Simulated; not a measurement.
Al$_{3}$GaN$_{4}$: single-point calculation

Al$_{3}$GaN$_{4}$ (P-43m, 8 atoms in the cell), computed with DFT PBE, scalar-relativistic, plane waves, PAW; levels and slopes on a dense k mesh at the converged density, no spin polarisation.

The structure derives from a Materials Project entry. Figures and captions count atoms from 1; the log counts them from 0 in places.

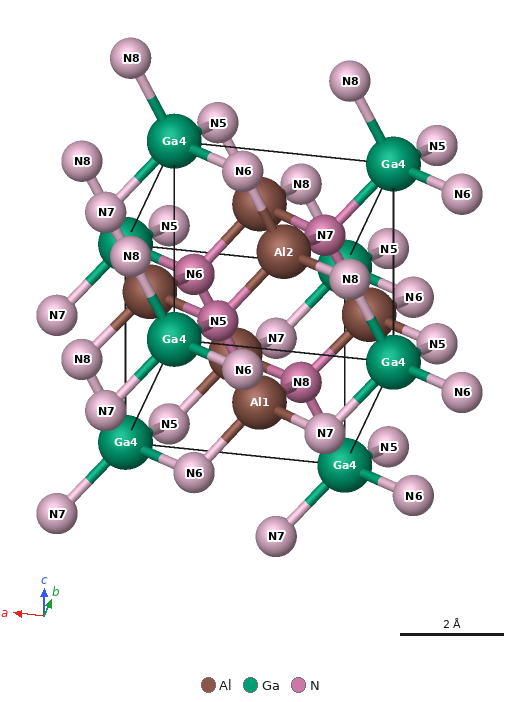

*The structure (ball-and-stick view of the cell of the calculation, seen at an oblique angle; neighbours outside the cell are drawn fainter; atoms are numbered from 1 in the order of the input).*

**Summary**

- outcome: converged
- space group (tolerance 0.01 Å): P-43m (215)
- electrons treated: 42
- free energy: −6940.4984 eV
- Fermi energy: 9.392 eV
- gap on the k-point mesh: 3.45 eV
- pressure: 4.99 GPa
- largest force (length of the vector): 0.022 eV/Å
- hardware: 2 threads of Intel Xeon (Sapphire Rapids), 32 GiB of memory available, shared host
- wall time: 31 s (CPU time 61 s)
- peak memory: 0.77 GiB

**Input file**
```yaml
crystal:
  lattice:
    - [4.40143853, 0.0, 0.0]
    - [0.0, 4.40143853, 0.0]
    - [0.0, 0.0, 4.40143853]
  atoms:
    - { symbol: Al, position: [0.5, 0.5, 0.0] }
    - { symbol: Al, position: [0.5, 0.0, 0.5] }
    - { symbol: Al, position: [0.0, 0.5, 0.5] }
    - { symbol: Ga, position: [0.0, 0.0, 0.0] }
    - { symbol: "N", position: [0.74416343, 0.74416343, 0.25583657] }
    - { symbol: "N", position: [0.74416343, 0.25583657, 0.74416343] }
    - { symbol: "N", position: [0.25583657, 0.74416343, 0.74416343] }
    - { symbol: "N", position: [0.25583657, 0.25583657, 0.25583657] }
basis:
  ecutwfc: 420
kpoints:
  mp_grid: { grid: [10, 10, 10] }
hamiltonian:
  xc: pbe
scf:
  occupations: { method: gaussian, width: 0.05 }
output:
  forces: true
  eigenvalues: true
  eigenstates:
    nscf_kmesh: { grid: [24, 24, 24] }
    top_band: c6
    de_dk: true
    localisation: true
  stress: true
checkpoint:
  write: ck
  compress: false
  write_wavefunctions: false
  write_every: 100000
```

Launched with:
```bash
dft run input.yaml --threads 2 --pin off --max-ram 5120MiB --backend cpu --events-out ev --progress --plain --runs-dir out
```

**What the program printed**
```
Engine: dft, x86_64-unknown-linux-gnu
Pseudopotentials: kind: paw
Pseudopotential: Al, paw, valence charge 3, recommended cutoff 420 eV (normal), Al.paw
Pseudopotential: Ga, paw, valence charge 13, recommended cutoff 420 eV (normal), Ga.paw
Pseudopotential: N, paw, valence charge 5, recommended cutoff 420 eV (normal), N.paw
Functional definition: PBE
  parameter kappa = 0.804
  parameter beta = 0.06672455060314922
  exchange = pbe_x(kappa = kappa, mu = beta*pi^2/3)
  correlation = pbe_c(beta = beta)
Crystal: 8 atoms, lattice volume = 85.268 Å³
Basis set: ecut = 420 eV, 1743 PW (Γ), exchange–correlation on 60×60×60 points (8 copies of the dense FFT grid, shifted against one another)
Bands: 29, of which v1, the nominal top of the filled ones, is band 21 counted from 1 (20 counted from 0)
Symmetry: 24 space group operations
Space group: P-43m (ITA 215), of the structure as read, at distance tolerance 4.4e-5 Å
k-points: 56 of 1000 (time reversal used)
Non-local potential: Al, projectors of the file, l = 0: 2, l = 1: 2, l = 2: 1
Non-local potential: Ga, projectors of the file, l = 0: 2, l = 1: 2, l = 2: 3, l = 3: 1
Non-local potential: N, projectors of the file, l = 0: 2, l = 1: 2, l = 2: 1
PAW form: soft (Blöchl's): semilocal exchange-correlation on the pseudo side does not see the compensation charge
PAW one-centre angular grid: Al, 110 points (default); XC on 64 Gauss nodes
PAW one-centre angular grid: Ga, 590 points (default); XC on 64 Gauss nodes
PAW one-centre angular grid: N, 110 points (default); XC on 64 Gauss nodes
Initial density: superposition of atomic densities (neutral atoms: chi_scale 0, normalization atom), corrected by the library's trained network
Initial wavefunctions: pseudopotential atomic-orbital guess
Functional: x = pbe(κ = 0.804, μ = 0.2195149727645171), c = pbe(β = 0.06672455060314922)
SCF iter   1: F=—  HF=-6940.497869 eV  |F-HF|=—  |Δ(HF+E_count)|=         —  Δρ=1.05e-3  dr2=7.47e-4  ethr=1.77e-3  ⟨swp⟩=7.1  Hψ=8112  notcnv=0
preconditioner: auto → Resta (q_TF=auto, 2.425 Å⁻¹)  ε∞=4.1  [insulator: Δε(μ)=3.453 eV  Ē_g=14.783 eV  σ=0.050 eV  W_gap=1.00  n_scr=18 (ndim 8)  ℏωp=26.1 eV  f_vac=0.000  D(μ)=0.00/eV (n_scr^D=0)  ε∞_Penn≈4.1]
SCF iter   2: F=—  HF=-6940.498106 eV  |F-HF|=—  |Δ(HF+E_count)|=   2.37e-4  Δρ=5.58e-4  dr2=1.66e-4  ethr=1.78e-6  ⟨swp⟩=2.0  Hψ=3152  notcnv=0  defer=1
SCF iter   3: F=—  HF=-6940.498248 eV  |F-HF|=—  |Δ(HF+E_count)|=   1.41e-4  Δρ=1.30e-4  dr2=1.40e-5  ethr=3.96e-7  ⟨swp⟩=2.2  Hψ=2419  notcnv=0  defer=1
SCF iter   4: F=—  HF=-6940.498378 eV  |F-HF|=—  |Δ(HF+E_count)|=   1.30e-4  Δρ=5.31e-5  dr2=1.72e-6  ethr=3.34e-8  ⟨swp⟩=2.0  Hψ=2575  notcnv=0  defer=1
SCF iter   5: F=—  HF=-6940.498379 eV  |F-HF|=—  |Δ(HF+E_count)|=   9.76e-7  Δρ=2.50e-5  dr2=3.09e-7  ethr=4.09e-9  ⟨swp⟩=2.4  Hψ=2575  notcnv=0  defer=1
SCF iter   6: F=—  HF=-6940.498379 eV  |F-HF|=—  |Δ(HF+E_count)|=   1.40e-7  Δρ=5.58e-6  dr2=2.28e-8  ethr=7.35e-10  ⟨swp⟩=2.0  Hψ=2376  notcnv=0  defer=1
SCF iter   7: F=—  HF=-6940.498379 eV  |F-HF|=—  |Δ(HF+E_count)|=  6.22e-10  Δρ=2.24e-6  dr2=2.90e-9  ethr=5.42e-11  ⟨swp⟩=2.0  Hψ=2106  notcnv=0  defer=1
SCF iter   8: F=—  HF=-6940.498379 eV  |F-HF|=—  |Δ(HF+E_count)|=   1.71e-9  Δρ=3.08e-7  dr2=7.36e-11  ethr=6.92e-12  ⟨swp⟩=2.5  Hψ=2474  notcnv=0  defer=1
SCF iter   9: F=-6940.498379 eV  HF=-6940.498379 eV  |F-HF|=9.09e-13  |Δ(HF+E_count)|=  5.46e-11  Δρ=5.98e-8  dr2=2.92e-12  ethr=1.00e-12  ⟨swp⟩=9.3  Hψ=8006  notcnv=0
SCF 1 converged in 9 iterations: F = -6940.498379 eV  dr2 = 2.92e-12
  greatest PAW one-centre occupation: 0.995 electrons in one spin orbital (limit 2), on the Ga atom at site 3 (counted from 0), in its partial waves of l = 2
NSCF: frozen V_eff on 455 k-points
SCF converged after 9 iterations
Free energy (F): -6940.498379 eV
Harris-Foulkes:  -6940.498379 eV  (|F-HF|=9.09e-13)
Internal energy: -6940.498379 eV  (E = F + TS)
E sigma→0 (E₀):  -6940.498379 eV
Fermi energy:    9.391756 eV
--- Per-component energies (eV) ---
  E_band       = 27.845354
  E_kinetic    = 725.730959
  E_local      = -3063.890529  (includes V_loc(G=0)·N_el)
  E_nonlocal   = 640.896102
  E_hartree    = 1345.180030
  E_xc         = -434.408378
  E_vxc        = -458.157217  (∫ρ·V_xc dr)
  E_paw        = -3905.850360  (= ΣΔE_a)
  E_vpaw       = -507.094333  (= ΣTr[D̂ρ^β])
  E_aug_tail   = 0.000339  (compensation charges beyond the density's cutoff)
  E_ewald      = -2248.156541
  E_smearing   = -0.000000  (= −TS)
  E_closure    = 0.000000  (closes the sum)
  Σ components = -6940.498379   (vs F -6940.498379, Δ=0.00e0)
--- Forces (eV/Å), atoms counted from 1 ---
  atom   1  Al    -0.00000000     0.00000000     0.00000000
  atom   2  Al    -0.00000000     0.00000000    -0.00000000
  atom   3  Al    -0.00000000     0.00000000    -0.00000000
  atom   4  Ga    -0.00000000     0.00000000    -0.00000000
  atom   5  N     -0.01263293    -0.01263293     0.01263293
  atom   6  N     -0.01263293     0.01263293    -0.01263293
  atom   7  N      0.01263293    -0.01263293    -0.01263293
  atom   8  N      0.01263293     0.01263293     0.01263293
  max |Σ_I F_I| component: 2.32e-16 eV/Å
--- Stress (GPa, compression-positive) ---
        4.992823       0.000000       0.000000
       -0.000000       4.992823      -0.000000
        0.000000      -0.000000       4.992823
  P = ⅓ Tr σ = 4.9928 GPa (49.928 kbar)
--- Band table (eV; the first three rows and the last of 56) ---
  k-point 0: bands = ["-7.5227", "-5.8056", "-5.8056", "-5.8056", "-5.0332", "-5.0332", "-4.0683", "-4.0683", "-4.0683", "1.9428", "2.8141", "2.8141", "5.6830", "5.6830", "5.6830", "5.6914", "5.6914", "5.6914", "7.6603", "7.6603", "7.6603", "11.1176", "11.1176", "11.1176", "11.1679", "14.7086", "16.3810", "16.3810", "19.6346"]
  k-point 1: bands = ["-7.4768", "-5.8241", "-5.8083", "-5.8083", "-5.0326", "-5.0314", "-4.1504", "-4.0585", "-4.0585", "2.0265", "2.8616", "2.8979", "5.5594", "5.5780", "5.5780", "5.5962", "5.7282", "5.7282", "7.4168", "7.6085", "7.6085", "11.2099", "11.3417", "11.3417", "11.4773", "14.8594", "16.4813", "16.5455", "19.4543"]
  k-point 2: bands = ["-7.3421", "-5.8875", "-5.8153", "-5.8153", "-5.0313", "-5.0265", "-4.3588", "-4.0328", "-4.0328", "2.2509", "3.0007", "3.1455", "5.2272", "5.3196", "5.3196", "5.3349", "5.8462", "5.8462", "6.8448", "7.4544", "7.4544", "11.5910", "11.9395", "11.9395", "12.1070", "15.2464", "16.7833", "17.0036", "18.9947"]
  k-point 55: bands = ["-6.1510", "-6.1510", "-6.1510", "-5.5936", "-4.9967", "-4.9967", "-4.3127", "-4.3127", "-4.3127", "1.0911", "1.7089", "1.7089", "1.7089", "6.9319", "6.9319", "6.9319", "7.0569", "7.0569", "7.3021", "7.3021", "7.3021", "13.2099", "14.6977", "14.6977", "14.6977", "17.1662", "17.3550", "17.3550", "17.3550"]
--- Fermi surface from the table of eigenstates not read: on its mesh, or on one of the eight of every second point, the electrons fill whole bands (an insulator's do; a metal wants a denser output.eigenstates.nscf_kmesh) ---
```
